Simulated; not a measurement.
## Molecular dynamics of CH₇GaGeO (part 1 of 2)

CH₇GaGeO, SMILES C[O][GeH2][GaH2], computed with RKS PBE-d3bj/def2-SVP.

The geometry comes from this level: PBE0-D4/def2-TZVP. Figures and captions count atoms from 1; the log counts them from 0 in places.

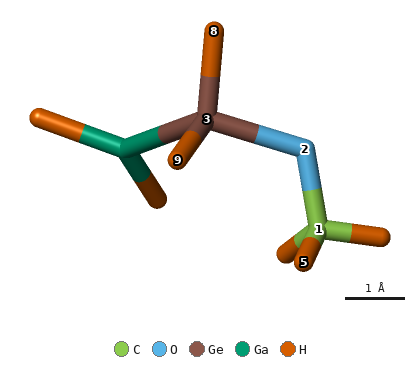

The input geometry (stick view, seen at a tilt; atoms are numbered from 1 in the order of the input). Sticks mark near contacts. Bond lengths as drawn: C–H 1.09 to 1.10 Å, C–O 1.40 Å, Ga–Ge 2.46 Å, Ga–H 1.57 Å, Ge–H 1.54 to 1.55 Å and Ge–O 1.79 Å.

**The input**
```yaml
crystal:
  periodic: [false, false, false]
  atoms:
    - {symbol: C, position_ang: [-0.664116, 1.696829, 0.275052]}
    - {symbol: O, position_ang: [-1.314795, 0.459164, 0.389110]}
    - {symbol: Ge, position_ang: [-0.289687, -0.984682, 0.668818]}
    - {symbol: Ga, position_ang: [1.204792, -1.394005, -1.237973]}
    - {symbol: H, position_ang: [-0.141611, 1.977666, 1.200385]}
    - {symbol: H, position_ang: [0.067215, 1.712012, -0.546642]}
    - {symbol: H, position_ang: [-1.416723, 2.461343, 0.065926]}
    - {symbol: H, position_ang: [-1.316485, -2.106749, 0.908553]}
    - {symbol: H, position_ang: [0.494374, -0.745678, 1.986452]}
    - {symbol: H, position_ang: [1.323397, -0.359459, -2.414411]}
    - {symbol: H, position_ang: [2.053649, -2.716441, -1.295259]}
basis:
  gaussian: {orbitals: def2-SVP}
hamiltonian: {xc: {name: PBE}, dispersion: d3bj}
md: {timestep: 1 fs, n_steps: 20, ensemble: nvt_nose_hoover, temperature: 1000, initial_velocities: maxwell_boltzmann, seed: 203}
```

Machine: 4 threads of AMD EPYC, 23 GiB of memory available, shared host.

Launched with:
```bash
dft run in.yaml --threads 4 --pin off --events-out ev --progress --plain --max-ram 10444MiB
```

**Log**
```
Functional definition: PBE
  name "PBE"
  cite "Perdew, Burke & Ernzerhof, Phys. Rev. Lett. 77, 3865 (1996) doi:10.1103/PhysRevLett.77.3865"
  parent pbe
  parameter kappa = 0.804
  parameter beta = 0.06672455060314922
  exchange = pbe_x(kappa = kappa, mu = beta*pi^2/3)
  correlation = pbe_c(beta = beta)
1413 factors; their error is unknown
mean field evaluation 1: about -112049.6278 eV, gradient 6.3e1 eV
mean field evaluation 2: about -111946.8361 eV, gradient 1.9e2 eV
mean field evaluation 4: about -112057.0820 eV, gradient 1.1e1 eV
mean field evaluation 8: about -112057.3187 eV, gradient 8.7e-2 eV
mean field evaluation 16: about -112057.2443 eV, gradient 7.2e-5 eV
mean field -112057.24434707 eV, -4118.0277746264 hartree, gradient 7.2e-5 eV, S^2 0.000000; 0 other end points of the search recorded, 0 dependent functions left out
the calculation of the forces begins
reference -112057.24439093 eV, -4118.0277762385 hartree; 42, 42 occupied and 85, 85 virtual orbitals, 1413 factors
md step     0: t =     0.00 fs  T =  1000.0 K  F+E_penalty+E_count = -112057.44793203 eV  E_kin = 1.163340 eV  conserved = -112056.28459204 eV  (27 SCF iters)
these checks for a lower state are left out or cut short: starts, cluster_reference, orbital_swaps, neighbouring_geometries, increment
1413 factors; their error is unknown
mean field -112057.14100742 eV, -4118.0239769646 hartree, gradient 1.4e-5 eV, S^2 0.000000; 0 other end points of the search recorded, 0 dependent functions left out
[... from here on the field's lines of each further geometry are left out, up to the last ...]
md step     1: t =     1.00 fs  T =   915.3 K  F+E_penalty+E_count = -112057.34510790 eV  E_kin = 1.064862 eV  conserved = -112056.28024834 eV  (28 SCF iters, 3 dispersion substeps)
md step     2: t =     2.00 fs  T =   737.9 K  F+E_penalty+E_count = -112057.13095044 eV  E_kin = 0.858416 eV  conserved = -112056.27255661 eV  (30 SCF iters, 3 dispersion substeps)
md step     3: t =     3.00 fs  T =   563.5 K  F+E_penalty+E_count = -112056.92176143 eV  E_kin = 0.655599 eV  conserved = -112056.26623854 eV  (29 SCF iters, 3 dispersion substeps)
md step     4: t =     4.00 fs  T =   468.3 K  F+E_penalty+E_count = -112056.81101923 eV  E_kin = 0.544795 eV  conserved = -112056.26639394 eV  (29 SCF iters, 3 dispersion substeps)
md step     5: t =     5.00 fs  T =   454.8 K  F+E_penalty+E_count = -112056.79933253 eV  E_kin = 0.529065 eV  conserved = -112056.27057904 eV  (29 SCF iters, 3 dispersion substeps)
md step     6: t =     6.00 fs  T =   475.3 K  F+E_penalty+E_count = -112056.82551348 eV  E_kin = 0.552926 eV  conserved = -112056.27310028 eV  (29 SCF iters, 3 dispersion substeps)
md step     7: t =     7.00 fs  T =   492.8 K  F+E_penalty+E_count = -112056.84546273 eV  E_kin = 0.573302 eV  conserved = -112056.27294258 eV  (29 SCF iters, 3 dispersion substeps)
md step     8: t =     8.00 fs  T =   500.7 K  F+E_penalty+E_count = -112056.85338365 eV  E_kin = 0.582495 eV  conserved = -112056.27200526 eV  (29 SCF iters, 3 dispersion substeps)
md step     9: t =     9.00 fs  T =   506.3 K  F+E_penalty+E_count = -112056.85889157 eV  E_kin = 0.588968 eV  conserved = -112056.27143857 eV  (29 SCF iters, 3 dispersion substeps)
md step    10: t =    10.00 fs  T =   515.9 K  F+E_penalty+E_count = -112056.86955271 eV  E_kin = 0.600118 eV  conserved = -112056.27141283 eV  (29 SCF iters, 3 dispersion substeps)
md step    11: t =    11.00 fs  T =   529.8 K  F+E_penalty+E_count = -112056.88626101 eV  E_kin = 0.616328 eV  conserved = -112056.27244424 eV  (30 SCF iters, 3 dispersion substeps)
md step    12: t =    12.00 fs  T =   536.9 K  F+E_penalty+E_count = -112056.89625181 eV  E_kin = 0.624630 eV  conserved = -112056.27473530 eV  (30 SCF iters, 3 dispersion substeps)
md step    13: t =    13.00 fs  T =   517.7 K  F+E_penalty+E_count = -112056.87398659 eV  E_kin = 0.602253 eV  conserved = -112056.27550088 eV  (30 SCF iters, 3 dispersion substeps)
md step    14: t =    14.00 fs  T =   476.3 K  F+E_penalty+E_count = -112056.82106737 eV  E_kin = 0.554061 eV  conserved = -112056.27144627 eV  (30 SCF iters, 3 dispersion substeps)
md step    15: t =    15.00 fs  T =   465.5 K  F+E_penalty+E_count = -112056.80345891 eV  E_kin = 0.541520 eV  conserved = -112056.26707498 eV  (30 SCF iters, 3 dispersion substeps)
md step    16: t =    16.00 fs  T =   532.1 K  F+E_penalty+E_count = -112056.88356320 eV  E_kin = 0.619014 eV  conserved = -112056.27048490 eV  (30 SCF iters, 3 dispersion substeps)
md step    17: t =    17.00 fs  T =   639.3 K  F+E_penalty+E_count = -112057.01494268 eV  E_kin = 0.743718 eV  conserved = -112056.27816513 eV  (30 SCF iters, 3 dispersion substeps)
md step    18: t =    18.00 fs  T =   701.0 K  F+E_penalty+E_count = -112057.08819427 eV  E_kin = 0.815497 eV  conserved = -112056.28084482 eV  (30 SCF iters, 3 dispersion substeps)
md step    19: t =    19.00 fs  T =   680.9 K  F+E_penalty+E_count = -112057.05927100 eV  E_kin = 0.792120 eV  conserved = -112056.27659390 eV  (30 SCF iters, 3 dispersion substeps)
the calculation of the forces begins
reference -112056.77878284 eV, -4118.0106654568 hartree; 42, 42 occupied and 85, 85 virtual orbitals, 1413 factors
1413 factors; their error is unknown
mean field evaluation 192: about -112056.7787 eV, gradient 9.6e-4 eV
mean field -112056.77873913 eV, -4118.0106638504 hartree, gradient 1.3e-5 eV, S^2 0.000000; 1 other end points of the search recorded, 0 dependent functions left out
the calculation of the forces begins
reference -112056.77878284 eV, -4118.0106654568 hartree; 42, 42 occupied and 85, 85 virtual orbitals, 1413 factors
md step    20: t =    20.00 fs  T =   621.7 K  F+E_penalty+E_count = -112056.98308970 eV  E_kin = 0.723207 eV  conserved = -112056.27059778 eV  (30 SCF iters, 3 dispersion substeps)
```

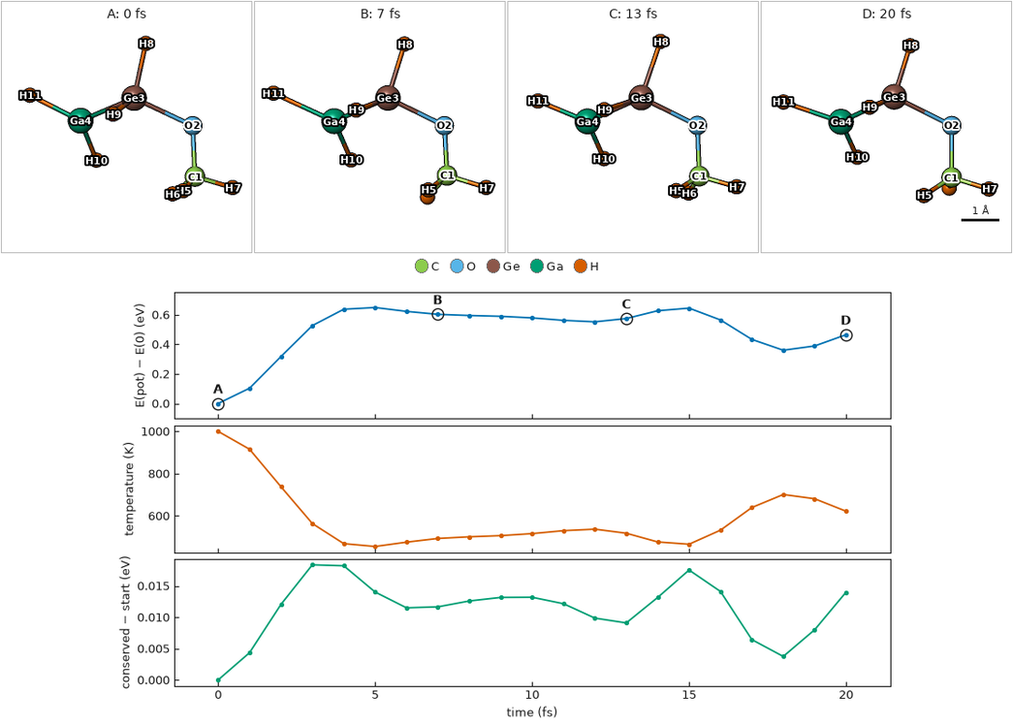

Frames of the molecular dynamics (ball-and-stick, seen at a tilt) above the curves, on which the letters mark them. The trajectory kept here has 21 frames over 20 fs. The temperature starts at 1000 K, ranges from 455 to 1000 K and averages 565 K over the second half. The potential energy ends 0.465 eV above its first value. The conserved quantity stays within 0.018 eV. After an unweighted best fit of the last frame on the first, the root-mean-square displacement is 0.31 Å, and H6 has moved furthest (0.58 Å).

```
Total energy: -112056.98313342 eV, -4118.0181752019 hartree
Atom 0 at    -0.573869     1.669806     0.198069 Å, force    -1.211155    -0.122805    -1.315074 eV/Å
Atom 1 at    -1.296236     0.445019     0.342677 Å, force     0.222137     0.779961     0.825741 eV/Å
Atom 2 at    -0.315010    -1.004229     0.707531 Å, force    -0.132558    -0.079322    -2.898083 eV/Å
Atom 3 at     1.208052    -1.362940    -1.246292 Å, force     0.533208    -0.914164     0.379594 eV/Å
Atom 4 at     0.364727     1.781099     0.794114 Å, force    -0.147379    -0.061109    -0.112304 eV/Å
Atom 5 at    -0.417439     1.771842    -0.913230 Å, force     0.711145     0.271903     0.411348 eV/Å
Atom 6 at    -1.289342     2.494797     0.417388 Å, force     0.252317     0.054274     0.375291 eV/Å
Atom 7 at    -1.397938    -1.986379     0.881597 Å, force    -1.002197    -1.168560     0.119620 eV/Å
Atom 8 at     0.469898    -0.969231     1.899172 Å, force     1.411941     0.413570     2.422367 eV/Å
Atom 9 at     1.261925    -0.427268    -2.504644 Å, force    -0.036966     0.166208    -0.187486 eV/Å
Atom 10 at     2.301145    -2.636024    -1.229062 Å, force    -0.600494     0.660043    -0.021014 eV/Å
Dipole moment:     0.160100     0.110091     0.085129 e Å
```

**Trajectory as extended XYZ (Å, eV, eV/Å), 21 frames, from step=0 to step=20**
```
11
Properties=species:S:1:pos:R:3:forces:R:3 step=0 time_fs=0.0 energy=-112057.44793 temperature=1000.0
C    -0.6641    1.6968    0.2751   -0.1887  -0.3606   0.0256
O    -1.3148    0.4592    0.3891   -0.4978   0.1044  -0.0704
Ge   -0.2897   -0.9847    0.6688    0.2838  -0.3365  -0.0855
Ga    1.2048   -1.3940   -1.2380   -0.0607   0.0226   0.1071
H    -0.1416    1.9777    1.2004    0.3133   0.2234   0.4704
H     0.0672    1.7120   -0.5466    0.4168   0.0844  -0.4220
H    -1.4167    2.4613    0.0659   -0.3733   0.4517  -0.1129
H    -1.3165   -2.1067    0.9086   -0.1588  -0.1630   0.0353
H     0.4944   -0.7457    1.9865    0.1437   0.0186   0.2288
H     1.3234   -0.3595   -2.4144    0.0166   0.1160  -0.1493
H     2.0536   -2.7164   -1.2953    0.1050  -0.1612  -0.0270
11
Properties=species:S:1:pos:R:3:forces:R:3 step=1 time_fs=1.0 energy=-112057.34511 temperature=915.3
C    -0.6643    1.6881    0.2646    0.1317  -0.1203   0.6664
O    -1.3082    0.4549    0.3880   -0.6407   0.1687  -0.1741
Ge   -0.2919   -0.9836    0.6717    0.2395  -0.3513  -1.0882
Ga    1.2045   -1.3916   -1.2383    0.3676  -0.7117   0.0917
H    -0.1143    1.9551    1.1896    0.1884   0.1620   0.2742
H     0.0702    1.7256   -0.5491    0.3441   0.0440  -0.6241
H    -1.4154    2.4643    0.1146   -0.4306   0.4834  -0.2420
H    -1.3116   -2.0693    0.8955   -0.5418  -0.6064   0.1068
H     0.4903   -0.7908    1.9255    0.6768   0.2292   1.1656
H     1.3152   -0.3592   -2.4185    0.0486   0.0917  -0.1685
H     2.1044   -2.7754   -1.2922   -0.3837   0.6108  -0.0077
11
Properties=species:S:1:pos:R:3:forces:R:3 step=2 time_fs=2.0 energy=-112057.13095 temperature=737.9
C    -0.6644    1.6794    0.2546    0.4201   0.3496   1.1343
O    -1.3019    0.4507    0.3869   -0.7695   0.2522  -0.2682
Ge   -0.2941   -0.9826    0.6744    0.1281  -0.3803  -2.0252
Ga    1.2043   -1.3892   -1.2387    0.6369  -1.1620   0.0625
H    -0.0852    1.9342    1.1815    0.0092   0.0882   0.0021
H     0.0766    1.7397   -0.5575    0.1210  -0.0020  -0.6330
H    -1.4182    2.4719    0.1610   -0.2601   0.2871  -0.3206
H    -1.3118   -2.0377    0.8835   -0.8783  -0.9827   0.1624
H     0.4927   -0.8337    1.8757    1.2235   0.3865   2.0504
H     1.3076   -0.3581   -2.4241    0.0750   0.0560  -0.1656
H     2.1514   -2.8286   -1.2892   -0.7058   1.1075   0.0008
11
Properties=species:S:1:pos:R:3:forces:R:3 step=3 time_fs=3.0 energy=-112056.92176 temperature=563.5
C    -0.6641    1.6709    0.2456    0.6675   0.9453   1.4067
O    -1.2961    0.4467    0.3856   -0.8858   0.3447  -0.3450
Ge   -0.2963   -0.9817    0.6768    0.0854  -0.4825  -2.5243
Ga    1.2042   -1.3870   -1.2390    0.7892  -1.3994   0.0185
H    -0.0560    1.9140    1.1734   -0.1680   0.0301  -0.2511
H     0.0840    1.7537   -0.5720   -0.2057  -0.0622  -0.4835
H    -1.4235    2.4822    0.2043    0.0459  -0.0518  -0.3925
H    -1.3205   -2.0155    0.8731   -1.0537  -1.1795   0.1905
H     0.5069   -0.8729    1.8455    1.5306   0.4469   2.5180
H     1.3006   -0.3565   -2.4314    0.0942   0.0119  -0.1411
H     2.1917   -2.8712   -1.2862   -0.8996   1.3963   0.0039
11
Properties=species:S:1:pos:R:3:forces:R:3 step=4 time_fs=4.0 energy=-112056.81102 temperature=468.3
C    -0.6634    1.6631    0.2377    0.8789   1.5133   1.5215
O    -1.2908    0.4429    0.3840   -0.9928   0.4356  -0.3999
Ge   -0.2985   -0.9808    0.6789    0.2388  -0.7271  -2.3512
Ga    1.2042   -1.3850   -1.2393    0.8671  -1.4967  -0.0358
H    -0.0284    1.8942    1.1628   -0.2992   0.0017  -0.4241
H     0.0896    1.7671   -0.5911   -0.5463  -0.1336  -0.2623
H    -1.4284    2.4920    0.2438    0.3519  -0.3946  -0.4761
H    -1.3393   -2.0046    0.8645   -0.9891  -1.1320   0.1886
H     0.5356   -0.9079    1.8394    1.3916   0.4241   2.3331
H     1.2945   -0.3547   -2.4399    0.1056  -0.0366  -0.0986
H     2.2234   -2.9004   -1.2831   -1.0066   1.5459   0.0049
11
Properties=species:S:1:pos:R:3:forces:R:3 step=5 time_fs=5.0 energy=-112056.79933 temperature=454.8
C    -0.6619    1.6566    0.2310    1.0445   1.9292   1.5204
O    -1.2862    0.4393    0.3822   -1.0924   0.5170  -0.4316
Ge   -0.3006   -0.9800    0.6807    0.5557  -1.1360  -1.6533
Ga    1.2043   -1.3833   -1.2397    0.9035  -1.5137  -0.0928
H    -0.0037    1.8744    1.1483   -0.3572   0.0062  -0.4885
H     0.0898    1.7793   -0.6127   -0.8181  -0.2036  -0.0537
H    -1.4299    2.4980    0.2788    0.5590  -0.6324  -0.5606
H    -1.3675   -2.0046    0.8577   -0.6988  -0.8699   0.1653
H     0.5778   -0.9388    1.8557    0.8551   0.3772   1.6331
H     1.2895   -0.3533   -2.4495    0.1095  -0.0851  -0.0434
H     2.2455   -2.9148   -1.2801   -1.0607   1.6111   0.0052
```

Run time: the run behind this (11 atoms in its input) took 25 s of wall time on 4 threads of AMD EPYC 7B13. The machine was shared, so the time is rough. The program was a development build.
